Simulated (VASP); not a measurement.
## GeRu2C: pressure against volume scale, fitted and tested on a withheld row

System: GeRu2C, 2 Ru, 1 Ge and 1 C in the cell, space group R-3m. It takes the structure of COD entry 1539492, ZrC (space group 225 there), with some of its atoms replaced by other elements, volume scaled by an estimate. From the study “A VASP study of GeRu2C (LDA): structure first, properties next”.

Method: LDA; plane waves and PAW (Ru_pv, Ge_d, C); invented cell (VASP 6.6.1). Settings shared by all rows: PAW datasets (Ru_pv, Ge_d, C), PAW release LDA 64, 8×8×8 k-mesh, ENCUT 520 eV, ISMEAR 0, SIGMA 0.05 eV. The other levels ran on the cell relaxed with LDA, and without spin-orbit coupling unless named. Spin-orbit coupling is left out; it would split some degenerate bands. All values are for a static lattice at zero temperature.

The table, with one value held back:

| volume scale | pressure (GPa) |
| --- | --- |
| 0.94 | 20.70 |
| 0.96 | 13.01 |
| 0.98 | 6.13 |
| 1 | -0.02 |
| 1.02 | -5.51 |
| 1.04 | ? |
| 1.06 | -14.76 |

Choose a law, fit it, and give the withheld pressure (volume scale = 1.04).

**Law.** The bulk modulus is B = −dP/d ln V, and it changes with volume, so the pressure is fitted as a parabola in u = ln(V/1). In symbols, P = c0 + c1 u + c2 u², with pressure in GPa.

**Fit.** Least squares on 6 rows gives c0 = -0.02822, c1 = -292.322 and c2 = 682.619.

| volume scale | u | computed | fit | computed − fit |
| --- | --- | --- | --- | --- |
| 0.94 | -0.061875 | 20.70 | 20.673 | 0.027 |
| 0.96 | -0.040822 | 13.01 | 13.042 | -0.032 |
| 0.98 | -0.020203 | 6.13 | 6.156 | -0.026 |
| 1 | 0 | -0.02 | -0.028 | 0.008 |
| 1.02 | 0.019803 | -5.51 | -5.549 | 0.039 |
| 1.06 | 0.058269 | -14.76 | -14.744 | -0.016 |

At V = 1, where u = 0, the slope gives B = −dP/d ln V = 292 GPa. The fit crosses zero pressure at u = -9.7e-5, V = 0.9999.

Shape and fractional positions are held, so this modulus can lie above that of a cell free to relax.

**Prediction.** At volume scale = 1.04, u = 0.039221, so the law predicts -10.443 GPa. The computed value is -10.40 GPa, 0.043 above the prediction (0.4 % of it). The row lies between fitted rows, so this is an interpolation. The miss is 1.6 times the rms residual of the fit, 0.027.

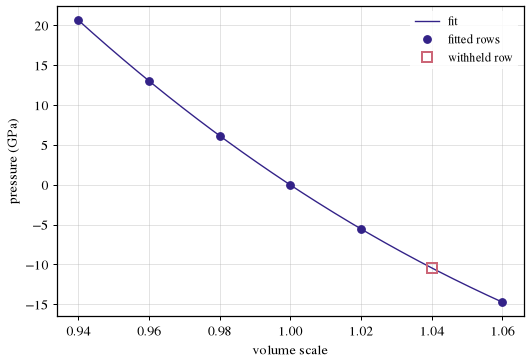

The rows, the fitted law and the withheld row.

Measured cost of this study's runs, whether or not they are used above (VASP, SCF, LDA, GeRu2C, 4 atoms, k-mesh 8×8×8, cutoff 520 eV): 7 runs, 2.4 to 3 min each, on 2 MPI ranks of Intel Xeon Platinum 8259CL at 2.50GHz (Skylake/Cascade Lake), shared host.

[Hosts, paths, dates, database ids (printed as entryN), source tags and the programs' standing remarks are cut or masked in the printed files.]

[A measured line is paired with the nearest computed mode of its activity, which favours agreement.]

[In band tables of VASP the shares of atoms and orbitals are scaled to a sum of 1 inside the atoms' spheres.]
